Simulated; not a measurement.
**Run report: CH5AlS, single-point calculation**

The run: single-point calculation of CH5AlS, multiplicity 5. Method and program: UKS BHLYP/ANO-RCC-VTZP.

Some settings of this run were made unusual or wrong on purpose. The geometry comes from this level: PBE0-D4/def2-TZVP.

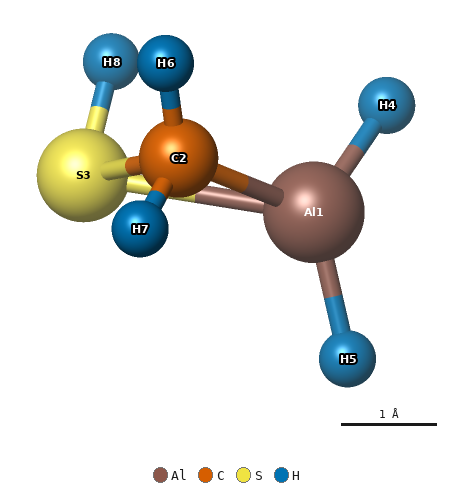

The structure as given in the input (ball-and-stick view, seen at a tilt; atoms are numbered from 1 in the order of the input). Sticks mark near contacts. Bond lengths as drawn: Al–C 1.96 Å, Al–H 1.58 to 1.59 Å, Al–S 2.48 Å, C–H 1.09 Å, C–S 1.86 Å and H–S 1.34 Å.

### Input file
```yaml
crystal:
  periodic: [false, false, false]
  atoms:
    - {symbol: Al, position_ang: [-0.711239, 0.452925, -0.803461]}
    - {symbol: C, position_ang: [0.552543, 0.405804, 0.690596]}
    - {symbol: S, position_ang: [0.938436, -1.244904, -0.067859]}
    - {symbol: H, position_ang: [-2.151297, -0.168302, -0.565934]}
    - {symbol: H, position_ang: [-0.252233, 1.167188, -2.140188]}
    - {symbol: H, position_ang: [0.309293, 0.282254, 1.742425]}
    - {symbol: H, position_ang: [1.471650, 0.982221, 0.587305]}
    - {symbol: H, position_ang: [-0.064953, -1.934185, 0.501215]}
basis:
  gaussian: {orbitals: ANO-RCC-VTZP}
magnetization: {spin_polarized: true, initial_magnetization: 4}
hamiltonian: {xc: {name: BHLYP}}
```

Launch command:
```bash
dft run in.yaml --threads 2 --pin off --events-out ev --progress --plain --max-ram 4352MiB
```

### What the program printed
```
Functional definition: BHLYP
  name "BHLYP"
  cite "Becke, J. Chem. Phys. 98, 1372 (1993) doi:10.1063/1.464304"
  cite "Becke, Phys. Rev. A 38, 3098 (1988) doi:10.1103/PhysRevA.38.3098"
  cite "Lee, Yang & Parr, Phys. Rev. B 37, 785 (1988) doi:10.1103/PhysRevB.37.785"
  parameter a = 0.5
  exchange = (1 - a)*b88_x + a*exact_x
  correlation = lyp_c
1391 factors; their error is unknown
mean field evaluation 1: about -18574.5392 eV, gradient 3.4e1 eV
mean field evaluation 2: about -18563.8509 eV, gradient 5.0e1 eV
mean field evaluation 4: about -18580.9987 eV, gradient 6.5e0 eV
mean field evaluation 8: about -18581.5584 eV, gradient 3.6e-1 eV
mean field evaluation 16: about -18581.7626 eV, gradient 1.8e-1 eV
mean field evaluation 32: about -18581.7654 eV, gradient 1.5e-3 eV
mean field evaluation 64: about -18581.4376 eV, gradient 3.4e0 eV
mean field -18581.76538346 eV, -682.8672826691 hartree, gradient 8.7e-6 eV, S^2 6.031111; 6 other end points of the search recorded, 0 dependent functions left out
reference -18581.76556669 eV, -682.8672894028 hartree; 22, 18 occupied and 146, 150 virtual orbitals, 1391 factors
Total energy: -18581.76556669 eV, -682.8672894028 hartree
Relativity: scalar
```

### What the run reported

- outcome: converged
- total energy: −18581.7656 eV
- ⟨S²⟩: 6.031
- SCF solution under orbital rotations: stable
- hardware: 2 threads of AMD EPYC, 15 GiB of memory available, shared host
- wall time: 9.5 s (CPU time 18 s)
- peak memory: 0.77 GiB

### Diagnosis

The input was spoiled on purpose: spin. The program still converged, but the numbers can't be taken as results for the intended system.
